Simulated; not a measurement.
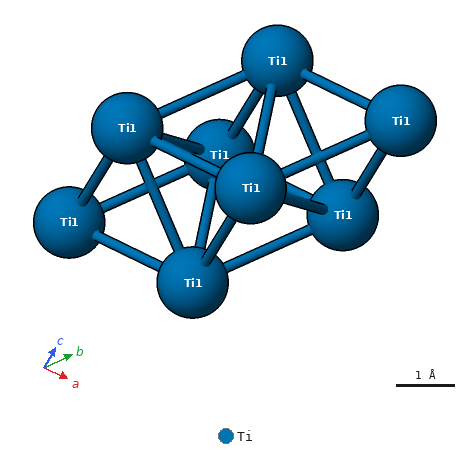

**Figure 1.** The structure (ball-and-stick view of the reduced cell, seen at an oblique angle; atoms are numbered from 1 in the order of the input). An atom can appear more than once, as a periodic image. Near neighbours in the periodic cell (some may lie outside the picture): Ti has 12 Ti at 2.90 to 2.99 Å.

**Single-point calculation, with input and output: Ti**

The run: single-point calculation of Ti (1 atom in the cell). Method and program: DFT PBE, scalar-relativistic, plane waves, PAW, no spin polarisation.

The structure derives from an entry of the Crystallography Open Database. It belongs to a series of runs on one base structure; here: band edges of the strained film's bulk. Figures and captions count atoms from 1; the log counts them from 0 in places.

## The input
```yaml
crystal:
  lattice:
    - [2.9861248099, -4.348e-07, -0.0021208207]
    - [-1.4930627815, 2.5860605965, 0.0]
    - [1.4914291803, 0.8610770387, 2.3288155627]
  atoms:
    - { symbol: Ti, position: [0.0, 0.0, 0.0] }
basis:
  ecutwfc: 420
kpoints:
  mp_grid: { grid: [12, 12, 15] }
hamiltonian:
  xc: pbe
scf:
  occupations: { method: gaussian, width: 0.1 }
output:
  forces: true
  stress: true
  eigenvalues: true
```

Launched with:
```bash
dft run input.yaml --threads 1 --pin off --max-ram 2560MiB --backend cpu --events-out ev --progress --plain --runs-dir out
```

## What the program printed
```
Engine: dft, x86_64-unknown-linux-gnu
Pseudopotentials: kind: paw
Pseudopotential: Ti, paw, valence charge 12, recommended cutoff 420 eV (normal), Ti.paw
Functional definition: PBE
  parameter kappa = 0.804
  parameter beta = 0.06672455060314922
  exchange = pbe_x(kappa = kappa, mu = beta*pi^2/3)
  correlation = pbe_c(beta = beta)
Crystal: 1 atoms, lattice volume = 17.995 Å³
Basis set: ecut = 420 eV, 337 PW (Γ), exchange–correlation on 40×40×40 points (8 copies of the dense FFT grid, shifted against one another)
Bands: 10, of which v1, the nominal top of the filled ones, is band 6 counted from 1 (5 counted from 0)
Symmetry: 4 space group operations
Space group: C2/m (ITA 12), of the structure as read, at distance tolerance 2.6e-5 Å
k-points: 589 of 2160
Non-local potential: Ti, projectors of the file, l = 0: 3, l = 1: 2, l = 2: 3, l = 3: 1
PAW form: soft (Blöchl's): semilocal exchange-correlation on the pseudo side does not see the compensation charge
PAW one-centre angular grid: Ti, 590 points (default); XC on 64 Gauss nodes
Initial density: superposition of atomic densities (neutral atoms: chi_scale 0, normalization atom), corrected by the library's trained network
Initial wavefunctions: pseudopotential atomic-orbital guess
Functional: x = pbe(κ = 0.804, μ = 0.2195149727645171), c = pbe(β = 0.06672455060314922)
SCF iter   1: F=—  HF=-2499.597171 eV  |F-HF|=—  |Δ(HF+E_count)|=         —  Δρ=2.20e-3  dr2=4.26e-4  ethr=1.77e-3  ⟨swp⟩=4.3  Hψ=31011  notcnv=0
preconditioner: auto → none  [metal: Δε(μ)=0.004 eV  Ē_g=3.984 eV  σ=0.100 eV  W_gap=0.02  n_scr=0 (ndim 8)  ℏωp=17.5 eV  f_vac=0.000  D(μ)=1.82/eV (n_scr^D=20)]
SCF iter   2: F=—  HF=-2499.597127 eV  |F-HF|=—  |Δ(HF+E_count)|=   4.42e-5  Δρ=1.01e-3  dr2=4.64e-5  ethr=3.55e-6  ⟨swp⟩=2.2  Hψ=12379  notcnv=0
SCF iter   3: F=—  HF=-2499.597207 eV  |F-HF|=—  |Δ(HF+E_count)|=   8.06e-5  Δρ=4.41e-4  dr2=1.21e-5  ethr=3.86e-7  ⟨swp⟩=2.4  Hψ=8189  notcnv=0
SCF iter   4: F=—  HF=-2499.597226 eV  |F-HF|=—  |Δ(HF+E_count)|=   1.85e-5  Δρ=4.20e-5  dr2=2.50e-7  ethr=1.01e-7  ⟨swp⟩=2.3  Hψ=7766  notcnv=0
iter 5 did not close the SCF: its close was put off for the readings that it lacked (scf_convergence_deferred on its scf_iter line)
SCF iter   5: F=-2499.597226 eV  HF=-2499.597226 eV  |F-HF|=4.24e-9  |Δ(HF+E_count)|=   2.82e-9  Δρ=7.64e-6  dr2=3.12e-9  ethr=2.08e-9  ⟨swp⟩=2.1  Hψ=7395  notcnv=0
SCF iter   6: F=-2499.597226 eV  HF=-2499.597226 eV  |F-HF|=1.61e-10  |Δ(HF+E_count)|=   4.68e-9  Δρ=1.18e-6  dr2=2.44e-10  ethr=2.60e-11  ⟨swp⟩=1.1  Hψ=17990  notcnv=0
SCF 1 converged in 6 iterations: F = -2499.597226 eV  dr2 = 2.44e-10
  greatest PAW one-centre occupation: 0.999 electrons in one spin orbital (limit 2), on the Ti atom at site 0 (counted from 0), in its partial waves of l = 0
SCF converged after 6 iterations
Free energy (F): -2499.597226 eV
Harris-Foulkes:  -2499.597226 eV  (|F-HF|=1.61e-10)
Internal energy: -2499.588089 eV  (E = F + TS)
E sigma→0 (E₀):  -2499.592657 eV
Entropy (-TS):   -0.009137 eV (-9.137 meV/atom)
Fermi energy:    12.713080 eV
--- Per-component energies (eV) ---
  E_band       = -164.175577
  E_kinetic    = 271.608852
  E_local      = -832.825504  (includes V_loc(G=0)·N_el)
  E_nonlocal   = 8.104996
  E_hartree    = 340.590317
  E_xc         = -97.143873
  E_vxc        = -121.499706  (∫ρ·V_xc dr)
  E_paw        = -1047.501455  (= ΣΔE_a)
  E_vpaw       = -170.745509  (= ΣTr[D̂ρ^β])
  E_aug_tail   = 0.000119  (compensation charges beyond the density's cutoff)
  E_ewald      = -1142.421539
  E_smearing   = -0.009137  (= −TS)
  E_closure    = 0.000000  (closes the sum)
  Σ components = -2499.597226   (vs F -2499.597226, Δ=0.00e0)
--- Forces (eV/Å), atoms counted from 1 ---
  atom   1  Ti     0.00000000     0.00000000     0.00000000
  max |Σ_I F_I| component: 4.62e-33 eV/Å
--- Stress (GPa, compression-positive) ---
       -5.140415       0.111600      -0.011983
        0.111600      -5.269280      -0.006919
       -0.011983      -0.006919      -0.016524
  P = ⅓ Tr σ = -3.4754 GPa (-34.754 kbar)
--- Band table (eV; the first three rows and the last of 589) ---
  k-point 0: bands = ["-44.0164", "-19.9424", "-19.9407", "-19.8937", "6.7250", "13.4036", "13.4038", "13.8641", "15.1420", "15.1505"]
  k-point 1: bands = ["-44.0110", "-19.9467", "-19.9451", "-19.9232", "6.8734", "13.4705", "13.4705", "13.7632", "15.0924", "15.1005"]
  k-point 2: bands = ["-43.9957", "-20.0059", "-19.9587", "-19.9573", "7.3041", "13.4998", "13.6410", "13.6421", "14.9825", "14.9893"]
  k-point 588: bands = ["-43.9142", "-20.5168", "-20.0029", "-19.9858", "10.2200", "13.0830", "13.2831", "13.7213", "16.0012", "16.2718"]
```

## Summary

- outcome: converged
- space group (tolerance 0.01 Å): R-3m (166)
- electrons treated: 12
- free energy: −2499.5972 eV
- Fermi energy: 12.713 eV
- gap on the k-point mesh: none (metallic)
- pressure: −3.48 GPa
- largest force (length of the vector): under 0.001 eV/Å
- hardware: 1 thread of AMD EPYC 7571, 32 GiB of memory available, shared host
- wall time: 11 s
- peak memory: 0.45 GiB
